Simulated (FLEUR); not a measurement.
# Collinear magnetic orders of GdSe with FLEUR, part 2 of 3

Does GdSe prefer parallel or opposed moments?

FLEUR MaX-R8.1; PBE with U = 6.7 eV, J = 0.7 eV on Gd f; all-electron FLAPW, Dirac cores, scalar-relativistic bands.

So far, largest spin moment in the muffin-tin sphere (μB): step 2 (start 1: ferro +) 7.08.

## (3) Run 2 (antiferro q=(0,0,1/2) +-)

Reversing part of the moments tests the sign of the couplings between them.

This order needs a doubled cell of 4 atoms. The mesh is halved along the doubled vector, so that both cells sample the same points. The k list default-1 (kpts.xml, not shown) is a Γ-centred 6×6×3 mesh.

Contents of inp.xml:

```
<?xml version="1.0" encoding="UTF-8" standalone="no"?>
<fleurInput fleurInputVersion="0.39">
   <comment>
      GdSe
   </comment>
   <calculationSetup>
      <cutoffs Kmax="3.6" Gmax="10.8" GmaxXC="10.8" numbands="0"/>
      <scfLoop itmax="130" minDistance="0.0001" maxIterBroyd="15" imix="Anderson" alpha="0.05" precondParam="0.0" spinf="2.0" sdNocoIR="T"/>
      <coreElectrons ctail="T" frcor="F" kcrel="0" coretail_lmax="0"/>
      <xcFunctional name="pbe" relativisticCorrections="F"/>
      <magnetism jspins="2"/>
      <soc l_soc="F" theta="0.0" phi="0.0" spav="F"/>
      <expertModes spex="0" secvar="F"/>
      <geometryOptimization l_f="F" forcealpha="1.0" forcemix="BFGS" epsdisp="0.00001" epsforce="0.00001"/>
      <ldaU l_linMix="F" mixParam="0.05" spinf="1.0"/>
   </calculationSetup>
   <cell>
      <bzIntegration valenceElectrons="68.0" mode="hist" fermiSmearingEnergy="0.00183747">
         <kPointListSelection listName="default-1"/>
         <xi:include xmlns:xi="http://www.w3.org/2001/XInclude" href="kpts.xml"> </xi:include>
      </bzIntegration>
      <xi:include xmlns:xi="http://www.w3.org/2001/XInclude" href="sym.xml"> </xi:include>
      <bulkLattice scale="1.0">
         <bravaisMatrix>
            <row-1>    0.0000000000000000     5.4528047325332993     5.4528047325332993</row-1>
            <row-2>    5.4528047325332993     0.0000000000000000     5.4528047325332993</row-2>
            <row-3>   10.9056094650665987    10.9056094650665987     0.0000000000000000</row-3>
         </bravaisMatrix>
      </bulkLattice>
   </cell>
   <atomSpecies>
      <species name="Gadolinium7.000" element="Gd" atomicNumber="64">
         <mtSphere radius="2.66" gridPoints="879" logIncrement="0.015"/>
         <atomicCutoffs lmax="10" lnonsphr="8"/>
         <electronConfig flipSpins="F">
            <coreConfig>(1s1/2) (2s1/2) (2p1/2) (2p3/2) (3s1/2) (3p1/2) (3p3/2) (4s1/2) (3d3/2) (3d5/2) (4p1/2) (4p3/2) (4d3/2) (4d5/2)</coreConfig>
            <valenceConfig>(5s1/2) (5p1/2) (5p3/2) (6s1/2) (4f5/2) (4f7/2) (5d3/2) (5d5/2)</valenceConfig>
            <stateOccupation state="(4f5/2)" spinUp="2.5" spinDown="0.5"/>
            <stateOccupation state="(4f7/2)" spinUp="4.0" spinDown="0.0"/>
            <stateOccupation state="(5d3/2)" spinUp="0.4" spinDown="0.0"/>
            <stateOccupation state="(5d5/2)" spinUp="0.6" spinDown="0.0"/>
         </electronConfig>
         <energyParameters s="6" p="6" d="5" f="4"/>
         <ldaU l="3" U="6.7" J="0.7" l_amf="F"/>
         <lo type="SCLO" l="0" n="5" eDeriv="0"/>
         <lo type="SCLO" l="1" n="5" eDeriv="0"/>
      </species>
      <species name="Gadolinium-7.000" element="Gd" atomicNumber="64">
         <mtSphere radius="2.66" gridPoints="879" logIncrement="0.015"/>
         <atomicCutoffs lmax="10" lnonsphr="8"/>
         <electronConfig flipSpins="F">
            <coreConfig>(1s1/2) (2s1/2) (2p1/2) (2p3/2) (3s1/2) (3p1/2) (3p3/2) (4s1/2) (3d3/2) (3d5/2) (4p1/2) (4p3/2) (4d3/2) (4d5/2)</coreConfig>
            <valenceConfig>(5s1/2) (5p1/2) (5p3/2) (6s1/2) (4f5/2) (4f7/2) (5d3/2) (5d5/2)</valenceConfig>
            <stateOccupation state="(4f5/2)" spinUp="0.5" spinDown="2.5"/>
            <stateOccupation state="(4f7/2)" spinUp="0.0" spinDown="4.0"/>
            <stateOccupation state="(5d3/2)" spinUp="0.0" spinDown="0.4"/>
            <stateOccupation state="(5d5/2)" spinUp="0.0" spinDown="0.6"/>
         </electronConfig>
         <energyParameters s="6" p="6" d="5" f="4"/>
         <ldaU l="3" U="6.7" J="0.7" l_amf="F"/>
         <lo type="SCLO" l="0" n="5" eDeriv="0"/>
         <lo type="SCLO" l="1" n="5" eDeriv="0"/>
      </species>
      <species name="Selenium (Se)" element="Se" atomicNumber="34">
         <mtSphere radius="2.66" gridPoints="879" logIncrement="0.014"/>
         <atomicCutoffs lmax="10" lnonsphr="8"/>
         <electronConfig flipSpins="F">
            <coreConfig>(1s1/2) (2s1/2) (2p1/2) (2p3/2) (3s1/2) (3p1/2) (3p3/2)</coreConfig>
            <valenceConfig>(4s1/2) (3d3/2) (3d5/2) (4p1/2) (4p3/2)</valenceConfig>
            <stateOccupation state="(4p1/2)" spinUp="0.666667" spinDown="0.666667"/>
            <stateOccupation state="(4p3/2)" spinUp="1.333333" spinDown="1.333333"/>
         </electronConfig>
         <energyParameters s="4" p="4" d="3" f="4"/>
      </species>
   </atomSpecies>
   <atomGroups>
      <atomGroup species="Gadolinium7.000">
         <relPos label="                   1">.0000000000 .0000000000 .0000000000</relPos>
         <force calculate="T" relaxXYZ="TTT"/>
      </atomGroup>
      <atomGroup species="Gadolinium-7.000">
         <relPos label="                   2">.0000000000 .0000000000 1.000/2.000</relPos>
         <force calculate="T" relaxXYZ="TTT"/>
      </atomGroup>
      <atomGroup species="Selenium (Se)">
         <relPos label="                   3">1.000/2.000 1.000/2.000 1.000/4.000</relPos>
         <relPos label="                   4">1.000/2.000 1.000/2.000 -1.000/4.000</relPos>
         <force calculate="T" relaxXYZ="TTT"/>
      </atomGroup>
   </atomGroups>
   <output dos="F" band="F" slice="F">
      <bandDOS minEnergy="-.5*Htr" maxEnergy="0.5*Htr" sigma="0.015" storeEVData="T"/>
      <plotting iplot="0" polar="F">
         <plot TwoD="T" vec1="  1.0  0.0  0.0" vec2="  0.0  1.0  0.0" vec3="  0.0  0.0  1.0" zero="  0.0  0.0  0.0" file="plot"/>
      </plotting>
      <moessbauerParams electricFieldGradient="F" isomerShift="F" coreHyperfine="F" valenceHyperfine="F"/>
   </output>
</fleurInput>
```

Contents of crystal.txt:

```
GdSe
&input film=F cartesian=F /
0.00000000000  2.88550000000  2.88550000000
2.88550000000  0.00000000000  2.88550000000
5.77100000000  5.77100000000  0.00000000000
1.8897261246
1.0 1.0 1.0

4
64 0.00000000000  0.00000000000  0.00000000000 : 7.000
64 0.00000000000  0.00000000000  0.50000000000 : -7.000
34 0.50000000000  0.50000000000  0.25000000000
34 0.50000000000  0.50000000000  0.75000000000

&kpt div1=6 div2=6 div3=3 gamma=T /
```

Command:

```sh
OMP_NUM_THREADS=1 inpgen -f crystal.txt > inpgen.log  # inp.xml is then edited as shown
OMP_NUM_THREADS=1 mpirun -n 4 fleur_MPI > fleur.log
```

The program printed:

```text
[banner, memory and clock lines left out]
Welcome to FLEUR        (www.flapw.de)
      MaX-Release 8.1          (www.max-centre.eu)

 ========== k-point set info ==========
 Selected k-point list: default-1
 k-point list type: mesh
 0 x 0 x 0
 Number of k points: 36

 ------------Calculation Setup---------------------------
 Number of PE/node        :            4
 Number of OMP-threads    :            1
 k-points in parallel     :            4
 pe's per k-point         :            1
 No of k-point loops      :            9
 Eigenvalue solver        :       lapack
 Number of basis functions:          549
 Approximate size of matrices (H+S) per k-point:         0.004 GB
 Iteration:     1   Distance:      22.52291409 me/bohr^3
 Iteration:     2   Distance:      21.45786400 me/bohr^3
 Iteration:     3   Distance:       2.92728273 me/bohr^3
 Iteration:     4   Distance:       0.95973248 me/bohr^3
 Iteration:     5   Distance:       0.89578935 me/bohr^3
 Iteration:     6   Distance:       0.23865317 me/bohr^3
 Iteration:     7   Distance:       0.08973997 me/bohr^3
 Iteration:     8   Distance:       0.08163717 me/bohr^3
 Iteration:     9   Distance:       0.02253815 me/bohr^3
 Iteration:    10   Distance:       0.01796549 me/bohr^3
 Iteration:    11   Distance:       0.00538281 me/bohr^3
 Iteration:    12   Distance:       0.00176223 me/bohr^3
 Iteration:    13   Distance:       0.00155517 me/bohr^3
 Iteration:    14   Distance:       0.00115635 me/bohr^3
 Iteration:    15   Distance:       0.00017886 me/bohr^3
 Iteration:    16   Distance:       0.00017221 me/bohr^3
 Iteration:    17   Distance:       0.00006490 me/bohr^3

 ********************************************************************
 Run finished successfully
 Stop message:
   all done
 ********************************************************************

--- out.xml (last complete iteration) ---
<iteration numberForCurrentRun="   17" overallNumber="   17">
         [... left out ...]
         <bandgap value="0.0000193104" units="eV"/>
         <sumValenceSingleParticleEnergies value="-35.3093366617" units="Htr"/>
         <FermiEnergy value="0.4064816952" units="Htr"/>
         <valenceDensity>
            <mtCharges spin="1">
               <mtCharge atomType="1" total="11.5348371" s="1.0490125" p="2.9442631" d="0.5710416" f="6.9676061"/>
               <mtCharge atomType="2" total="4.3123329" s="1.0375515" p="2.9163836" d="0.3038645" f="0.0514945"/>
               <mtCharge atomType="3" total="7.7042617" s="0.8674027" p="1.8105784" d="5.0154016" f="0.0079615"/>
            </mtCharges>
            <mtCharges spin="2">
               <mtCharge atomType="1" total="4.3123321" s="1.0375515" p="2.9163836" d="0.3038641" f="0.0514943"/>
               <mtCharge atomType="2" total="11.5348376" s="1.0490125" p="2.9442631" d="0.5710420" f="6.9676061"/>
               <mtCharge atomType="3" total="7.7042617" s="0.8674027" p="1.8105784" d="5.0154016" f="0.0079615"/>
            </mtCharges>
            <spinDependentCharge spin="1" total="34.0000002" interstitial="2.7443068" mtSpheres="31.2556935"/>
            <spinDependentCharge spin="2" total="33.9999998" interstitial="2.7443067" mtSpheres="31.2556930"/>
            <totalCharge value="68.0000000000"/>
         </valenceDensity>
         [... left out ...]
         <magneticMomentsInMTSpheres units="muBohr">
            <globalMagMoment atomType="1" vec="0.00000   0.00000   7.22251"/>
            <localMagMoment atomType="1" vec="0.00000   0.00000   7.22251"/>
            <globalMagMoment atomType="2" vec="0.00000   0.00000  -7.22251"/>
            <localMagMoment atomType="2" vec="0.00000   0.00000  -7.22251"/>
            <globalMagMoment atomType="3" vec="0.00000   0.00000   0.00000"/>
            <localMagMoment atomType="3" vec="0.00000   0.00000   0.00000"/>
         </magneticMomentsInMTSpheres>
         [... left out ...]
         <totalEnergy value="   -27421.7653601652" units="Htr">
            <sumOfEigenvalues value="   -16687.8411144375">
               <coreElectrons value="-16652.5317777758"/>
               <valenceElectrons value="-35.3093366617"/>
            </sumOfEigenvalues>
            <densityCoulombPotentialIntegral value="-45384.0005121079"/>
            <densityEffectivePotentialIntegral value="-46268.1436988524"/>
            <chargeDenXCDenIntegral value="-677.1669290475"/>
            <FockExchangeEnergyValence value="0.0000000000"/>
            <FockExchangeEnergyCore value="0.0000000000"/>
         [... left out ...]
            <dftUCorrection value="-1.5293257813"/>
            <tkbTimesEntropy value="0.0002628990"/>
            <freeEnergy value="-27421.7656230642"/>
            <extrapolationTo0K value="-27421.7654916147"/>
         </totalEnergy>
         [... left out ...]
         <ldaUDensityMatrixConvergence>
            <distance spin="1" distance="0.000001"/>
            <distance spin="2" distance="0.000001"/>
         </ldaUDensityMatrixConvergence>
         <densityConvergence units="me/bohr^3">
            <chargeDensity spin="1" distance="0.0000450130"/>
            <chargeDensity spin="2" distance="0.0000440358"/>
            <overallChargeDensity distance="0.0000609839"/>
            <spinDensity distance="0.0000648969"/>
         </densityConvergence>
      </iteration>
```

Elapsed: 56 s, on 4 MPI ranks of Intel Xeon Platinum 8488C (Sapphire Rapids), shared host; peak memory 0.51 GiB.

Spin moment in the muffin-tin sphere by atom:

| atom | spin moment in the muffin-tin sphere (μB) |
| --- | --- |
| Gd1 | 7.22 |
| Gd2 | -7.22 |
| Se3 | 0.00 |
| Se4 | 0.00 |

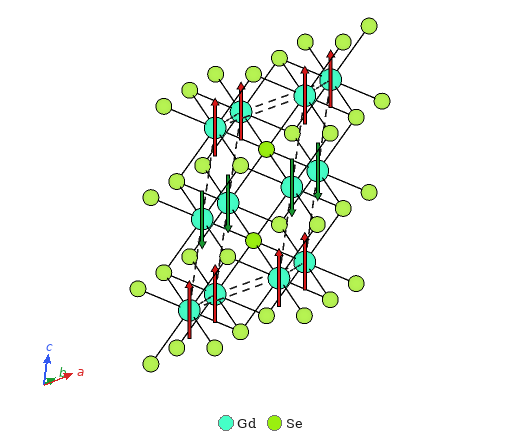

Spin moment in the muffin-tin sphere as arrows, the longest 7.22 μB. Up and down stand for the sign. Arrows give size and sign along the axis of quantisation, drawn up and down the page. The two directions have two colours. Some periodic images of atoms are drawn too.

Read from the output:

```
free energy                                                       : -746184.2559 eV
program's band gap on this mesh (in a metal only a level spacing) : 1.93e-5 eV
magnetization                                                     : 0 μB
final state                                                       : antiferromagnetic
```

It lies 49.6 meV a seeded atom under the first start, and its largest moment is 7.22 μB against 7.08 μB.

## (4) Order 3, typed as antiferro q=(0,1/2,1/2) +-

Reversing part of the moments tests the sign of the couplings between them.

This order needs a doubled cell of 4 atoms. The mesh is halved along the doubled vector, so that both cells sample the same points. The k list default-1 (kpts.xml, not shown) is a Γ-centred 6×3×6 mesh.

Changes to inp.xml since step 3:

```diff
@@ -25,4 +25,4 @@
             <row-1>    0.0000000000000000     5.4528047325332993     5.4528047325332993</row-1>
-            <row-2>    5.4528047325332993     0.0000000000000000     5.4528047325332993</row-2>
-            <row-3>   10.9056094650665987    10.9056094650665987     0.0000000000000000</row-3>
+            <row-2>   10.9056094650665987     0.0000000000000000    10.9056094650665987</row-2>
+            <row-3>   10.9056094650665987     5.4528047325332993     5.4528047325332993</row-3>
          </bravaisMatrix>
@@ -81,3 +81,3 @@
       <atomGroup species="Gadolinium-7.000">
-         <relPos label="                   2">.0000000000 .0000000000 1.000/2.000</relPos>
+         <relPos label="                   2">.0000000000 1.000/2.000 .0000000000</relPos>
          <force calculate="T" relaxXYZ="TTT"/>
@@ -85,4 +85,7 @@
       <atomGroup species="Selenium (Se)">
-         <relPos label="                   3">1.000/2.000 1.000/2.000 1.000/4.000</relPos>
-         <relPos label="                   4">1.000/2.000 1.000/2.000 -1.000/4.000</relPos>
+         <relPos label="                   3">1.000/2.000 .0000000000 1.000/2.000</relPos>
+         <force calculate="T" relaxXYZ="TTT"/>
+      </atomGroup>
+      <atomGroup species="Selenium (Se)">
+         <relPos label="                   4">1.000/2.000 1.000/2.000 1.000/2.000</relPos>
          <force calculate="T" relaxXYZ="TTT"/>
```

Contents of crystal.txt:

```
GdSe
&input film=F cartesian=F /
0.00000000000  2.88550000000  2.88550000000
5.77100000000  0.00000000000  5.77100000000
5.77100000000  2.88550000000  2.88550000000
1.8897261246
1.0 1.0 1.0

4
64 0.00000000000  0.00000000000  0.00000000000 : 7.000
64 0.00000000000  0.50000000000  0.00000000000 : -7.000
34 0.50000000000  0.00000000000  0.50000000000
34 0.50000000000  0.50000000000  0.50000000000

&kpt div1=6 div2=3 div3=6 gamma=T /
```

The program printed:

```text
[banner, memory and clock lines left out]
Welcome to FLEUR        (www.flapw.de)
      MaX-Release 8.1          (www.max-centre.eu)

 ========== k-point set info ==========
 Selected k-point list: default-1
 k-point list type: mesh
 0 x 0 x 0
 Number of k points: 36

 [... set-up left out ...]
 Iteration:     1   Distance:      22.44066364 me/bohr^3
 Iteration:     2   Distance:      21.38179717 me/bohr^3
 Iteration:     3   Distance:       3.02029862 me/bohr^3
 Iteration:     4   Distance:       0.96196883 me/bohr^3
 Iteration:     5   Distance:       0.94425451 me/bohr^3
[...]
[... left out ...]
            <freeEnergy value="-27421.7633827829"/>
            <extrapolationTo0K value="-27421.7631564906"/>
         </totalEnergy>
         [... left out ...]
         <ldaUDensityMatrixConvergence>
            <distance spin="1" distance="0.000002"/>
            <distance spin="2" distance="0.000002"/>
         </ldaUDensityMatrixConvergence>
         <densityConvergence units="me/bohr^3">
            <chargeDensity spin="1" distance="0.0000543786"/>
            <chargeDensity spin="2" distance="0.0000543784"/>
            <overallChargeDensity distance="0.0000859014"/>
            <spinDensity distance="0.0000667012"/>
         </densityConvergence>
      </iteration>
```

Elapsed: 63 s, on 4 MPI ranks; peak memory 0.52 GiB; 4.2 min of CPU time.

Spin moment in the muffin-tin sphere by atom:

| atom | spin moment in the muffin-tin sphere (μB) |
| --- | --- |
| Gd1 | 7.14 |
| Gd2 | -7.14 |
| Se3 | 0.01 |
| Se4 | -0.01 |

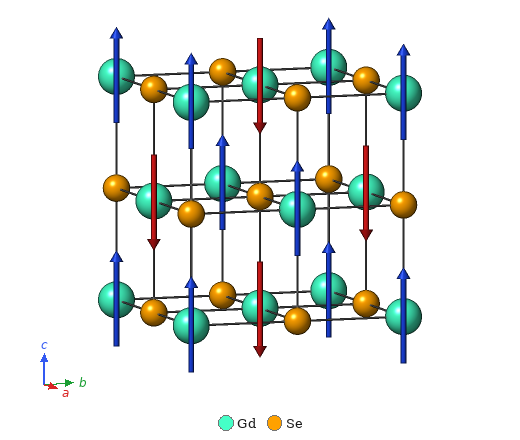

Spin moment in the muffin-tin sphere as arrows, the longest 7.14 μB. Up and down stand for the sign. Arrows give size and sign along the axis of quantisation, drawn up and down the page. The two directions have two colours. Some periodic images of atoms are drawn too.

Numbers from this step:

* free energy: -746184.1950 eV
* program's band gap on this mesh (in a metal only a level spacing): 0.03400 eV
* magnetization: 0 μB
* final state: antiferromagnetic

It lies 19.1 meV a seeded atom under the first start, and its largest moment is 7.14 μB against 7.08 μB.

(Continued in part 3 of 3.)

[Logs and program files are shortened in this print: banners, set-up blocks, solver, clock and traceback lines can be left out without a mark of their own.]

[Logs are printed without paths, hosts, clocks, repeated set-up lines and the standing remarks that a program may print on its own settings, such as how far it seeks lower states.]

[Hosts, paths, dates, database ids (printed as entryN), source tags and the programs' standing remarks are cut or masked in the printed files.]

[Where a cell is said to come from a database of computed structures, the database is the Materials Project.]
